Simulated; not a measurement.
# Formation energy of V_O(2) in In₆WO₁₂

An O vacancy (V_O(2)) in In₆WO₁₂ (R3̄), in a supercell of 57 atoms. The energies are LDA results of an electronic-structure code, at geometries from PBEsol. The number in brackets tells inequivalent sites apart, in the order of the run's input. Formation energies are given with chemical potentials of the pure elements. For O this is the O-rich limit, where the defect costs the most; other conditions shift all charge states alike. Each straight piece belongs to one charge state, whose charge is the slope; dots mark the transition levels.

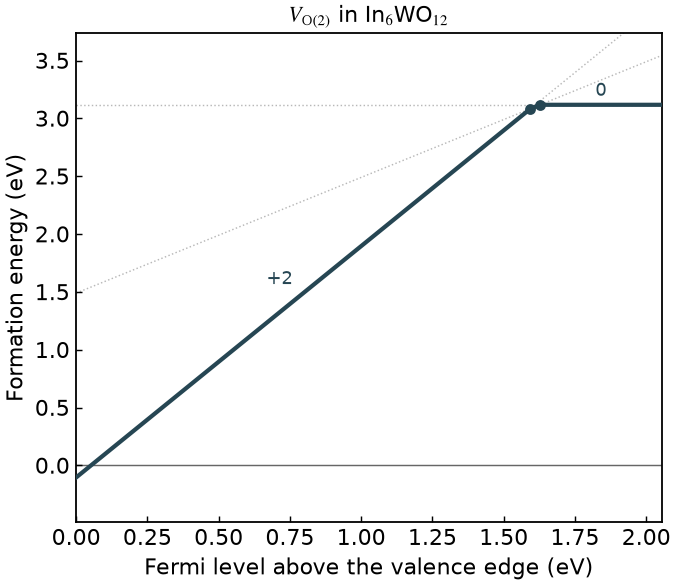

As the Fermi level rises through the gap, the lowest state goes +2 → +1 → 0. The transition levels are ε(+2/+1) = 1.59 eV and ε(+1/0) = 1.63 eV above the valence edge. The range of +1 is narrower than the shift that the finite-size corrections give these levels, so it is uncertain. The formation energy is negative below about 0.1 eV; the crystal would take up the defect until the Fermi level leaves that range.

Charge states from +2 to −1 were run. In charge state −1 carriers would sit in a band of the host, so it is left out. Charged states carry corrections for the periodic images and the potential's zero, of up to 0.10 eV. The gap of 2.05 eV is that of LDA, which is as a rule too small; with a hybrid functional levels can move by several tenths of an eV too. The host's structure is taken as given; whether In₆WO₁₂ has it at room conditions isn't tested.

Unless a measurement is named, the values are calculated.

Measured cost of this study's runs, whether or not they are used above, all on 4 threads of Arm Neoverse V1, shared host:

| run | level | formula | atoms | charge | k-mesh | cutoff | wall time |
| --- | --- | --- | --- | --- | --- | --- | --- |
| SCF and fields at the nuclei | LDA, spin-polarised | In18W3O35 | 56 | -1 | 1×1×1 | 420 eV | 32 s |
| SCF | LDA | In18W3O35 | 56 | 0 | 1×1×1 | 420 eV | 11 s |
| SCF and fields at the nuclei | LDA, spin-polarised | In18W3O35 | 56 | +1 | 1×1×1 | 420 eV | 32 s |
| SCF | LDA | In18W3O35 | 56 | +2 | 1×1×1 | 420 eV | 9.9 s |
| SCF | LDA | In6WO12 | 57 | 0 | 1×1×1 | 420 eV | 11 s |
| place-levels (post-processing) | LDA | In18W3O35 | 56 | 0 | – | – | 0.39 s |

Each time is that of one step. Some steps read the files of earlier runs, which need not all be listed here.
